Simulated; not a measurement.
# Which axis? Three views of LiAuF₆

LiAuF₆, trigonal, space group R3̄ (No. 148), a = 5.065 Å and c = 13.660 Å. This is the relaxed structure, by PBEsol.

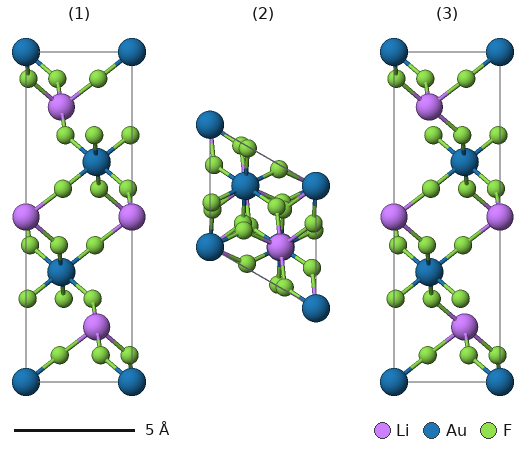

## Exercises

1. Which panel looks down c?

## Answers

1. Panel (2). Down c the outline of a hexagonal cell is a rhombus with angles of 60° and 120°, 5.07 Å on a side. The other two show rectangles of 4.39 by 13.66 Å, since a and b make an angle of 120° and so one of them is seen foreshortened.

Atoms that lie behind one another merge in such a view: the 34 balls drawn show at 28 places down a, 28 places down b and 24 places down c.

The run says nothing on whether this crystal structure is the stable one.

Measured cost: 2.1 min on 1 thread of Arm Neoverse V1, shared host (cell relaxation, PBEsol, LiAuF6, 8 atoms, k-mesh 7×7×7, cutoff 420 eV).
